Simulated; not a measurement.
## H (Cmcm, 4 atoms in the cell): relaxing the cell for a phonon run

Aim: bring H (Cmcm, 4 atoms in the cell) to small forces and stress, as phonons need.

Main program and level: unnamed code; DFT r2SCAN, scalar-relativistic, plane waves, PAW.

## Step 1: Starting point

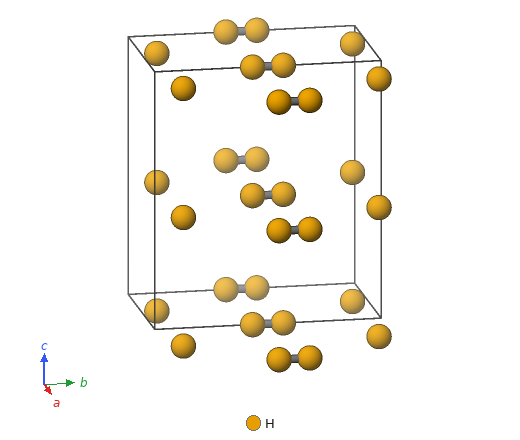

Start, viewed slightly off an axis; hydrogen orange. 2×1×1 cells are drawn. This picture shows the conventional cell, with its axes. Bonds to atoms that aren't drawn are left out. Some periodic images of atoms are drawn too.

## Step 2: A coarse first look

First a cheap look: the gap decides the mesh and the occupations, the pressure tells how far the cell has to move.

input.yaml

```yaml
crystal:
  lattice:
    - [1.64853186, -2.73168823, 0.0]
    - [1.64853186, 2.73168823, 0.0]
    - [0.0, 0.0, 6.31376862]
  atoms:
    - { symbol: H, position: [0.5678085, 0.4321915, 0.99951495] }
    - { symbol: H, position: [0.4321915, 0.5678085, 0.00048505] }
    - { symbol: H, position: [0.4321915, 0.5678085, 0.49951495] }
    - { symbol: H, position: [0.5678085, 0.4321915, 0.50048505] }
kpoints:
  mp_grid: { grid: [6, 6, 4] }
hamiltonian:
  xc: r2scan
scf:
  occupations: { method: gaussian, width: 0.1 }
output:
  forces: true
  stress: true
  eigenvalues: true
```

Started as:

```bash
dft run input.yaml --threads 4 --pin off --max-ram 7168MiB --backend cpu --events-out ev --progress --plain --runs-dir out
```

Numbers of over 12 decimals in the logs are rounded to 6 here.

What it wrote:

```text
Engine: dft, aarch64-unknown-linux-gnu
Pseudopotentials: kind: paw
Pseudopotential: H, paw, valence charge 1, recommended cutoff 500 eV (meta_gga), H.paw
Functional definition: r2SCAN
  parameter k0 = 0.174
  parameter k1 = 0.065
  parameter a1 = 4.9479
  exchange = r2scan_x(k0 = k0, k1 = k1, a1 = a1)
  correlation = r2scan_c
Crystal: 4 atoms, lattice volume = 56.865 Å³
[...]
0.000000       0.000000       0.235291
  P = ⅓ Tr σ = 0.2374 GPa (2.374 kbar)
--- Band table (eV; the first three rows and the last of 39) ---
  k-point 0: bands = ["-10.7602", "-10.0733", "1.2925", "4.5222", "8.6765", "9.4854"]
  k-point 1: bands = ["-10.6699", "-10.1857", "1.7249", "4.0173", "8.7808", "9.3497"]
  k-point 2: bands = ["-10.4386", "-10.4386", "2.8269", "2.8269", "9.0499", "9.0499"]
  k-point 38: bands = ["-9.1249", "-9.1249", "0.9323", "0.9323", "7.0809", "7.0809"]
[key lines of the parts left out:]
SCF converged after 6 iterations
Free energy (F): -63.748504 eV
Fermi energy:    -4.346724 eV
```

Wall time 0.6 s (4 threads of Arm Neoverse V2, shared host); peak memory 0.28 GiB; 2 s of CPU time.

A gap read on the k-mesh alone can miss the band edges.

Numbers from this step:

```
pressure           : 0.2374 GPa
gap on the k-mesh  : 9.076 eV
volume per atom    : 14.22 Å³
direct gap on mesh : 9.076 eV
```

The coarse mesh shows a gap of 9.08 eV and a pressure of 0.2 GPa.

## Step 3: Bringing the structure to rest, k-mesh 8×8×4

The cell and atoms are relaxed, since residual forces and stress would shift the frequencies.

input.yaml, the sections that differ from step 2:

```yaml
kpoints:
  mp_grid: { grid: [8, 8, 4] }
scf:
  occupations: { method: gaussian, width: 0.02 }
output:
  forces: true
  stress: true
  eigenvalues: true
  write_density: true
  write_potential: true
  elf: true
  volumetric_format: npy
relax:
  adjacent_minimum: "off"
  f_tol: 0.005
  max_steps: 80
  cell: { stress_tol: 0.05 }
# crystal, hamiltonian: as in step 2
```

What it wrote:

```text
[...]
Crystal: 4 atoms, lattice volume = 56.865 Å³
Basis set: ecut = 500 eV, 1425 PW (Γ), exchange–correlation on 96×96×192 points (64 copies of the dense FFT grid, shifted against one another)
Bands: 6, of which v1, the nominal top of the filled ones, is band 2 counted from 1 (1 counted from 0)
Symmetry: 8 space group operations
[...]
k-points: 63 of 256
[...]
SCF iter   1: F=—  HF=-63.862002 eV  |F-HF|=—  |Δ(HF+E_count)|=         —  Δρ=1.37e-3  dr2=5.39e-4  dr2_τ=2.54e-2  ethr=1.77e-3  ⟨swp⟩=4.2  Hψ=3115  notcnv=0
[...]
SCF iter   6: F=-63.748498 eV  HF=-63.748498 eV  |F-HF|=2.05e-9  |Δ(HF+E_count)|=   1.28e-8  Δρ=7.38e-7  dr2=1.19e-10  dr2_τ=3.58e-11  ethr=3.78e-11  ⟨swp⟩=3.9  Hψ=1434  notcnv=0
SCF 1 converged in 6 iterations: F = -63.748498 eV  dr2 = 1.19e-10
[...]
relax step   1: F+E_penalty+E_count = -63.74849754 eV  Δ(F+E_penalty+E_count) = +0.000e0 eV  max|allowed force component| = 4.873e-3 eV/Å  Δτ_max = 0.0000 Å  P = +0.237 GPa  Ω = 56.865 Å³  (6 SCF iters, dr2 threshold 1.00e-7 eV, accepted)
Crystal: 4 atoms, lattice volume = 57.812 Å³
Basis set: ecut = 500 eV, 1439 PW (Γ), exchange–correlation on 96×96×192 points (64 copies of the dense FFT grid, shifted against one another)
[...]
iter 1 solved again at ethr=1.39e-5 eV; its pass at ethr=3.10e-3 eV (dr2=5.55e-4 eV) is discarded
[...]
SCF iter   4: F=-63.749580 eV  HF=-63.749580 eV  |F-HF|=2.18e-8  |Δ(HF+E_count)|=   1.75e-6  Δρ=4.65e-6  dr2=5.48e-9  dr2_τ=7.71e-10  ethr=3.95e-9  ⟨swp⟩=9.8  Hψ=2681  notcnv=0
SCF 2 converged in 4 iterations: F = -63.749580 eV  dr2 = 5.48e-9
[...]
relax step   2: F+E_penalty+E_count = -63.74957988 eV  Δ(F+E_penalty+E_count) = -1.082e-3 eV  max|allowed force component| = 1.523e-3 eV/Å  Δτ_max = 0.0020 Å  P = +0.211 GPa  Ω = 57.812 Å³  energy of the carried Pulay correction = -2.183e-4 eV  (4 SCF iters, dr2 threshold 1.58e-7 eV, accepted)
Crystal: 4 atoms, lattice volume = 66.309 Å³
Basis set: ecut = 500 eV, 1673 PW (Γ), exchange–correlation on 96×96×192 points (64 copies of the dense FFT grid, shifted against one another)
[...]
SCF iter   5: F=-63.754737 eV  HF=-63.754737 eV  |F-HF|=2.84e-8  |Δ(HF+E_count)|=   2.38e-6  Δρ=2.70e-6  dr2=1.62e-9  dr2_τ=7.81e-10  ethr=2.89e-9  ⟨swp⟩=9.8  Hψ=3181  notcnv=0
SCF 3 converged in 5 iterations: F = -63.754737 eV  dr2 = 1.62e-9
[...]
relax step   3: F+E_penalty+E_count = -63.75473687 eV  Δ(F+E_penalty+E_count) = -5.157e-3 eV  max|allowed force component| = 6.017e-2 eV/Å  Δτ_max = 0.0173 Å  P = +0.139 GPa  Ω = 66.309 Å³  energy of the carried Pulay correction = -2.030e-3 eV  (5 SCF iters, dr2 threshold 1.16e-7 eV, accepted)
[... from here on, the SCF cycles and remarks between the steps are left out ...]
relax step   4: F+E_penalty+E_count = -63.75502738 eV  Δ(F+E_penalty+E_count) = -2.905e-4 eV  max|allowed force component| = 3.226e-2 eV/Å  Δτ_max = 0.0078 Å  P = +0.045 GPa  Ω = 70.990 Å³  energy of the carried Pulay correction = -2.928e-3 eV  (5 SCF iters, dr2 threshold 2.26e-7 eV, accepted)
relax step   5: F+E_penalty+E_count = -63.75494638 eV  Δ(F+E_penalty+E_count) = +8.100e-5 eV  max|allowed force component| = 9.563e-3 eV/Å  Δτ_max = 0.0014 Å  P = -0.010 GPa  Ω = 71.733 Å³  energy of the carried Pulay correction = -3.067e-3 eV  (4 SCF iters, dr2 threshold 6.51e-8 eV, accepted)
relax step   6: F+E_penalty+E_count = -63.75492014 eV  Δ(F+E_penalty+E_count) = +2.625e-5 eV  max|allowed force component| = 9.858e-4 eV/Å  Δτ_max = 0.0011 Å  P = -0.002 GPa  Ω = 71.914 Å³  energy of the carried Pulay correction = -3.101e-3 eV  (4 SCF iters, dr2 threshold 5.72e-9 eV, accepted)
relax step   7: F+E_penalty+E_count = -63.75490097 eV  Δ(F+E_penalty+E_count) = +1.917e-5 eV  max|allowed force component| = 2.900e-3 eV/Å  Δτ_max = 0.0057 Å  P = -0.001 GPa  Ω = 72.161 Å³  energy of the carried Pulay correction = -3.151e-3 eV  (5 SCF iters, accepted)
relax step   8: F+E_penalty+E_count = -63.75492168 eV  Δ(F+E_penalty+E_count) = -2.071e-5 eV  max|allowed force component| = 3.626e-3 eV/Å  Δτ_max = 0.0059 Å  P = -0.009 GPa  Ω = 72.270 Å³  energy of the carried Pulay correction = -3.174e-3 eV  (5 SCF iters, accepted)
relax step   9: F+E_penalty+E_count = -63.75496089 eV  Δ(F+E_penalty+E_count) = -3.921e-5 eV  max|allowed force component| = 1.202e-2 eV/Å  Δτ_max = 0.0061 Å  P = -0.019 GPa  Ω = 72.341 Å³  energy of the carried Pulay correction = -3.192e-3 eV  (5 SCF iters, accepted)
relax step  10: F+E_penalty+E_count = -63.75502443 eV  Δ(F+E_penalty+E_count) = -6.354e-5 eV  max|allowed force component| = 1.662e-2 eV/Å  Δτ_max = 0.0052 Å  P = -0.024 GPa  Ω = 72.308 Å³  energy of the carried Pulay correction = -3.190e-3 eV  (4 SCF iters, dr2 threshold 9.02e-9 eV, accepted)
relax step  11: F+E_penalty+E_count = -63.75509321 eV  Δ(F+E_penalty+E_count) = -6.878e-5 eV  max|allowed force component| = 1.990e-2 eV/Å  Δτ_max = 0.0047 Å  P = -0.027 GPa  Ω = 72.257 Å³  energy of the carried Pulay correction = -3.185e-3 eV  (3 SCF iters, dr2 threshold 1.73e-8 eV, accepted)
relax step  12: F+E_penalty+E_count = -63.75516809 eV  Δ(F+E_penalty+E_count) = -7.487e-5 eV  max|allowed force component| = 2.051e-2 eV/Å  Δτ_max = 0.0039 Å  P = -0.027 GPa  Ω = 72.169 Å³  energy of the carried Pulay correction = -3.173e-3 eV  (3 SCF iters, dr2 threshold 2.48e-8 eV, accepted)
relax step  13: F+E_penalty+E_count = -63.75522919 eV  Δ(F+E_penalty+E_count) = -6.110e-5 eV  max|allowed force component| = 2.504e-2 eV/Å  Δτ_max = 0.0040 Å  P = -0.032 GPa  Ω = 72.153 Å³  energy of the carried Pulay correction = -3.174e-3 eV  (3 SCF iters, dr2 threshold 2.63e-8 eV, accepted)
relax step  14: F+E_penalty+E_count = -63.47958432 eV  Δ(F+E_penalty+E_count) = +2.756e-1 eV  max|allowed force component| = 2.132e0 eV/Å  Δτ_max = 0.1749 Å  P = -3.371 GPa  Ω = 68.830 Å³  energy of the carried Pulay correction = -2.748e-3 eV  (6 SCF iters, dr2 threshold 3.92e-8 eV, rejected (line search))
relax step  15: F+E_penalty+E_count = -63.75776045 eV  Δ(F+E_penalty+E_count) = -2.531e-3 eV  max|allowed force component| = 5.671e-3 eV/Å  Δτ_max = 0.0973 Å  P = -0.013 GPa  Ω = 71.820 Å³  energy of the carried Pulay correction = -3.150e-3 eV  (6 SCF iters, accepted)
relax step  16: F+E_penalty+E_count = -63.64564323 eV  Δ(F+E_penalty+E_count) = +1.121e-1 eV  max|allowed force component| = 1.380e0 eV/Å  Δτ_max = 0.0973 Å  P = -2.158 GPa  Ω = 71.057 Å³  energy of the carried Pulay correction = -3.046e-3 eV  (6 SCF iters, dr2 threshold 2.01e-9 eV, rejected (line search))
relax step  17: F+E_penalty+E_count = -63.75872251 eV  Δ(F+E_penalty+E_count) = -9.621e-4 eV  max|allowed force component| = 3.756e-3 eV/Å  Δτ_max = 0.0399 Å  P = -0.004 GPa  Ω = 71.411 Å³  energy of the carried Pulay correction = -3.087e-3 eV  (7 SCF iters, accepted)
relax step  18: F+E_penalty+E_count = -63.76480037 eV  Δ(F+E_penalty+E_count) = -6.078e-3 eV  max|allowed force component| = 2.381e-3 eV/Å  Δτ_max = 0.0000 Å  P = +0.067 GPa  Ω = 71.411 Å³  stress off target by 9.25e-2 GPa  SCF on the basis re-selected at this cell (its energy is not comparable with the rows above)  (9 SCF iters)
relax step  19: F+E_penalty+E_count = -63.76526682 eV  Δ(F+E_penalty+E_count) = -4.665e-4 eV  max|allowed force component| = 6.274e-2 eV/Å  Δτ_max = 0.0239 Å  P = -0.024 GPa  Ω = 73.308 Å³  energy of the carried Pulay correction = -3.131e-4 eV  (5 SCF iters, dr2 threshold 2.14e-8 eV, accepted)
relax step  20: F+E_penalty+E_count = -63.75950334 eV  Δ(F+E_penalty+E_count) = +5.763e-3 eV  max|allowed force component| = 3.997e-1 eV/Å  Δτ_max = 0.0120 Å  P = +0.547 GPa  Ω = 76.126 Å³  energy of the carried Pulay correction = -8.270e-4 eV  (5 SCF iters, dr2 threshold 2.46e-7 eV, rejected (line search))
relax step  21: F+E_penalty+E_count = -63.76567123 eV  Δ(F+E_penalty+E_count) = -4.044e-4 eV  max|allowed force component| = 1.430e-2 eV/Å  Δτ_max = 0.0080 Å  P = +0.032 GPa  Ω = 74.824 Å³  energy of the carried Pulay correction = -5.836e-4 eV  (6 SCF iters, accepted)
relax step  22: F+E_penalty+E_count = -63.76584807 eV  Δ(F+E_penalty+E_count) = -1.768e-4 eV  max|allowed force component| = 1.876e-3 eV/Å  Δτ_max = 0.0051 Å  P = +0.046 GPa  Ω = 76.453 Å³  energy of the carried Pulay correction = -8.945e-4 eV  (5 SCF iters, accepted)
relax step  23: F+E_penalty+E_count = -63.76591378 eV  Δ(F+E_penalty+E_count) = -6.571e-5 eV  max|allowed force component| = 9.736e-3 eV/Å  Δτ_max = 0.0083 Å  P = +0.021 GPa  Ω = 78.999 Å³  energy of the carried Pulay correction = -1.423e-3 eV  (5 SCF iters, dr2 threshold 1.26e-8 eV, accepted)
relax step  24: F+E_penalty+E_count = -63.76544985 eV  Δ(F+E_penalty+E_count) = +4.639e-4 eV  max|allowed force component| = 6.402e-2 eV/Å  Δτ_max = 0.0078 Å  P = +0.095 GPa  Ω = 83.100 Å³  energy of the carried Pulay correction = -2.385e-3 eV  (6 SCF iters, accepted)
relax step  25: F+E_penalty+E_count = -63.76494138 eV  Δ(F+E_penalty+E_count) = +5.085e-4 eV  max|allowed force component| = 1.975e-2 eV/Å  Δτ_max = 0.0108 Å  P = +0.029 GPa  Ω = 86.461 Å³  energy of the carried Pulay correction = -3.280e-3 eV  (5 SCF iters, dr2 threshold 2.56e-7 eV, accepted)
relax step  26: F+E_penalty+E_count = -63.76458513 eV  Δ(F+E_penalty+E_count) = +3.563e-4 eV  max|allowed force component| = 2.545e-3 eV/Å  Δτ_max = 0.0035 Å  P = -0.001 GPa  Ω = 87.857 Å³  energy of the carried Pulay correction = -3.681e-3 eV  (5 SCF iters, accepted)
Basis set: ecut = 500 eV, 2223 PW (Γ), exchange–correlation on 108×108×240 points (64 copies of the dense FFT grid, shifted against one another)
[...]
SCF iter   9: F=-63.769667 eV  HF=-63.769667 eV  |F-HF|=1.22e-11  |Δ(HF+E_count)|=  6.15e-10  Δρ=7.82e-8  dr2=6.46e-12  dr2_τ=8.97e-14  ethr=1.00e-12  ⟨swp⟩=3.9  Hψ=1436  notcnv=0
the search or the solves at the SCF's close seem to have found levels that the self-consistency loop had missed (the run counts 1). By its estimate they hold under 1e-12 electrons; where the run keeps them, the occupations were computed again with them
SCF 27 converged in 9 iterations: F = -63.769667 eV  dr2 = 6.46e-12
relax step  27: F+E_penalty+E_count = -63.76966737 eV  Δ(F+E_penalty+E_count) = -5.082e-3 eV  max|allowed force component| = 2.914e-3 eV/Å  Δτ_max = 0.0000 Å  P = +0.029 GPa  Ω = 87.857 Å³  stress off target by 4.61e-2 GPa  SCF on the basis re-selected at this cell (its energy is not comparable with the rows above)  (9 SCF iters)
[...]
WARN: The input density's exchange-correlation potential varies sharply where the density is thin. Do not read a vacuum level from v_tot or v_xc, or from such a field of the output density. On a cell that repeats whose density bears no net charge and no dipole along the vacuum's axis use v_es (v_loc + v_h of the components); under efield.dipole_correction with no amplitude use v_es + v_field, which holds any external [...]
SCF converged after 9 iterations
Free energy (F): -63.769667 eV
[...]
Internal energy: -63.769667 eV  (E = F + TS)
E sigma→0 (E₀):  -63.769667 eV
Fermi energy:    -4.622885 eV
[...]
--- Forces (eV/Å), atoms counted from 1 ---
  atom   1  H     -0.00000000     0.00135002     0.00291421
  atom   2  H      0.00000000    -0.00135002    -0.00291421
  atom   3  H      0.00000000    -0.00135002     0.00291421
  atom   4  H     -0.00000000     0.00135002    -0.00291421
  max |Σ_I F_I| component: 0.00e0 eV/Å
--- Stress (GPa, compression-positive) ---
        0.024991      -0.000000       0.000000
       -0.000000       0.017270      -0.000000
        0.000000      -0.000000       0.046113
  P = ⅓ Tr σ = 0.0295 GPa (0.295 kbar)
--- Band table (eV; the first three rows and the last of 63) ---
[...]
--- Relaxed structure (25 steps of the walk, 22 accepted, 2 SCFs on fresh bases) ---
  F+E_penalty+E_count = -63.76966737 eV   max|allowed force component| = 2.914e-3 eV/Å   (the final SCF, on the basis selected at the relaxed cell)
  cell:  # Å, volume = 87.8569 Å³
    - [1.885579, -3.145523, 0.0]
    - [1.885579, 3.145523, 0.0]
    - [0.0, 0.0, 7.406420]
  atoms:
    - { symbol: H, position: [0.545179, 0.454821, 0.967866] }
    - { symbol: H, position: [0.454821, 0.545179, 0.032134] }
    - { symbol: H, position: [0.454821, 0.545179, 0.467866] }
    - { symbol: H, position: [0.545179, 0.454821, 0.532134] }
```

Wall time 26 s (4 threads); peak memory 0.39 GiB.

The steps of the relaxation (22 of 27):

```tsv
step	energy less that of the first step (eV)	largest force component (eV/Å)	pressure (GPa)	volume (Å³)
1	0.0000	0.0049	0.24	56.87
2	-0.0011	0.0015	0.21	57.81
3	-0.0062	0.0602	0.14	66.31
5	-0.0064	0.0096	-0.01	71.73
6	-0.0064	0.0010	0.00	71.91
7	-0.0064	0.0029	0.00	72.16
8	-0.0064	0.0036	-0.01	72.27
10	-0.0065	0.0166	-0.02	72.31
11	-0.0066	0.0199	-0.03	72.26
12	-0.0067	0.0205	-0.03	72.17
13	-0.0067	0.0250	-0.03	72.15
15	-0.0093	0.0057	-0.01	71.82
16	0.1029	1.3801	-2.16	71.06
17	-0.0102	0.0038	0.00	71.41
18*	-0.0163	0.0024	0.07	71.41
20	-0.0110	0.3997	0.55	76.13
21	-0.0172	0.0143	0.03	74.82
22	-0.0174	0.0019	0.05	76.45
23	-0.0174	0.0097	0.02	79.00
25	-0.0164	0.0197	0.03	86.46
26	-0.0161	0.0025	0.00	87.86
27*	-0.0212	0.0029	0.03	87.86
```

Relaxation steps marked * repeat the geometry before them on a plane-wave basis chosen anew for their cell, so energy and pressure can jump there. Other such steps can lie between the rows shown. Relaxation steps 14, 16, 20 were tried and not accepted.

Forces are held to the 8 operations that the run works with; a distortion that breaks them can't arise in this run.

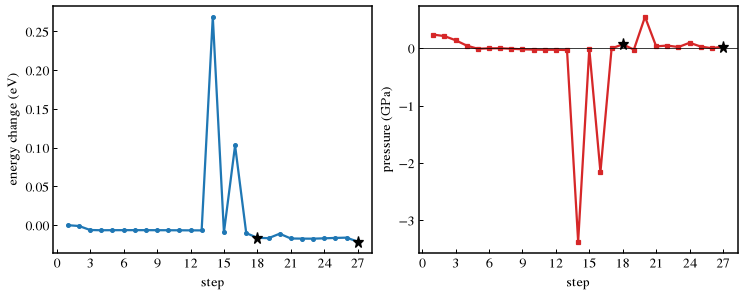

Energy and pressure along the relaxation. Stars mark steps on a basis chosen anew.

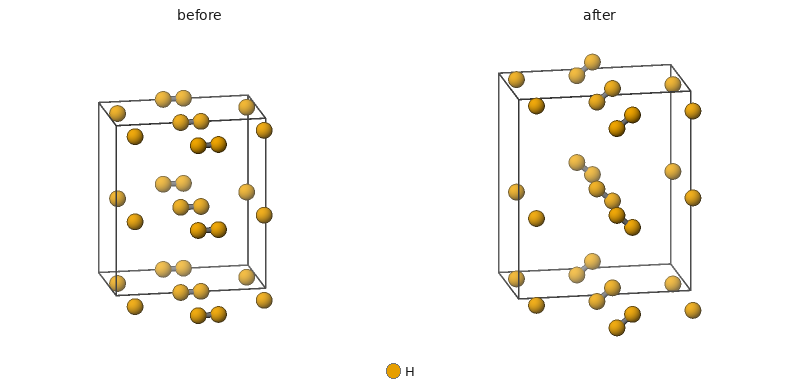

Before and after, at one scale. Bonds to atoms that aren't drawn are left out.

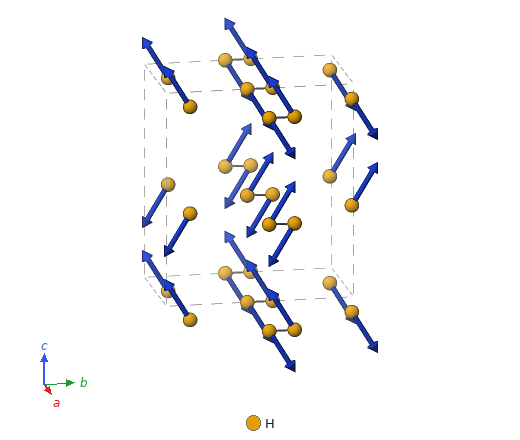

Displacements in the relaxation, exaggerated, measured against the changing cell; the longest in the cell stands for 0.27 Å. Bonds to atoms that aren't drawn are left out. 2×1×1 conventional cells are drawn. Some periodic images of atoms are drawn too.

```tsv
cell as run	before	after	change
a (Å)	3.191	3.667	+14.9 %
b (Å)	3.191	3.667	+14.9 %
c (Å)	6.314	7.406	+17.3 %
γ (°)	117.78	118.12	+0.3 %
volume (Å³/atom)	14.22	21.96	+54.5 %
```

The atoms that moved most (Å, as changes of fractional coordinates times the final cell):

```tsv
atom	dx	dy	dz	length
H1	0.000	0.142	-0.234	0.274
H4	0.000	0.142	0.234	0.274
H2	0.000	-0.142	0.234	0.274
H3	0.000	-0.142	-0.234	0.274
```

This step gave:

```
pressure           : 0.02946 GPa
gap on the k-mesh  : 10.20 eV
volume per atom    : 21.96 Å³
direct gap on mesh : 10.41 eV
```

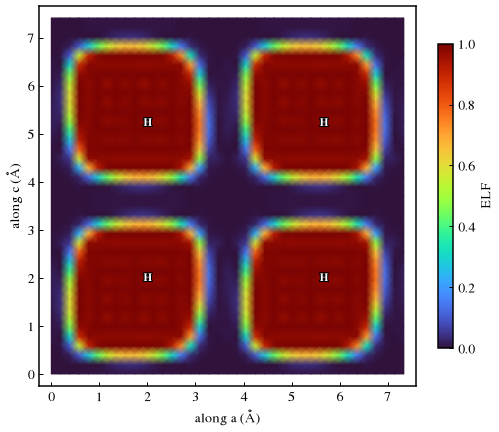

ELF in the ac plane of the cell as run, not the conventional one, at fractional y = 0.455, with atoms of H within 0.2 Å of it. It is the smooth field of the valence electrons, not physical close to the nuclei. The map starts off the cell's origin, so that atoms lie inside it.

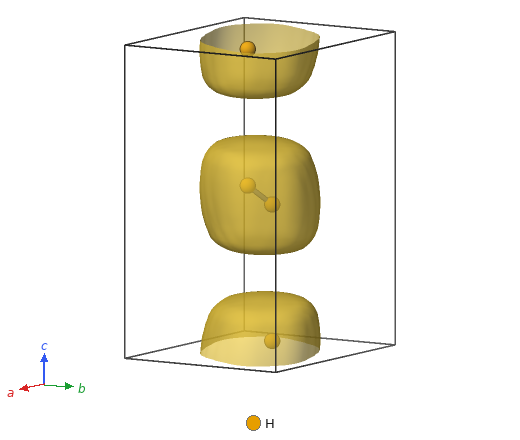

Surface of ELF = 0.85. Drawn on the cell as run, not the conventional one. Bonds to atoms that aren't drawn are left out.

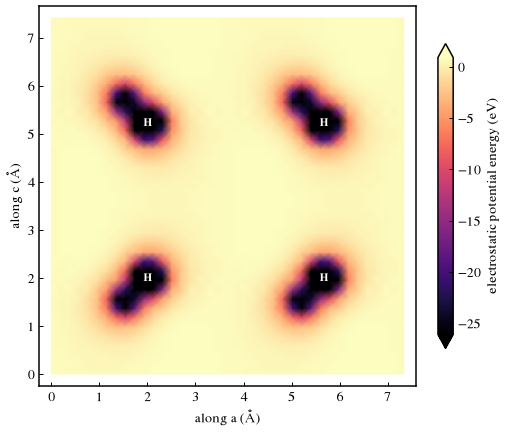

Electrostatic potential energy in the ac plane of the cell as run, not the conventional one, at fractional y = 0.455, with atoms of H within 0.2 Å of it. With pseudopotentials it is smooth inside the atoms' cores, unlike the true potential. The map starts off the cell's origin, so that atoms lie inside it.

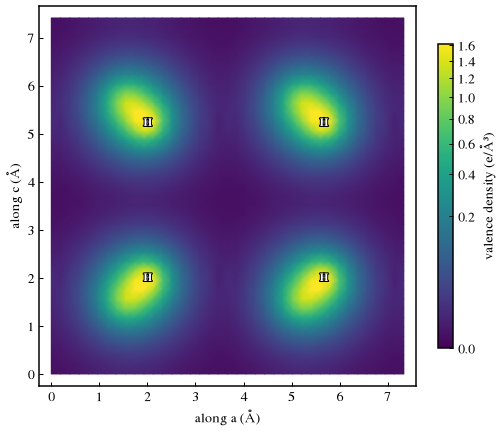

Valence density in the ac plane of the cell as run, not the conventional one, at fractional y = 0.455, with atoms of H within 0.2 Å of it. It is the smooth field of the valence electrons, not physical close to the nuclei. The map starts off the cell's origin, so that atoms lie inside it. The colour scale is stretched toward low values.

In this step the volume went from 14.22 to 21.96 Å³/atom.

[end of part 1 of 2]

[Logs are printed without paths, hosts, clocks, repeated set-up lines and the standing remarks that a program may print on its own settings, such as how far it seeks lower states.]

[Hosts, paths, dates, database ids (printed as entryN), source tags and the programs' standing remarks are cut or masked in the printed files.]
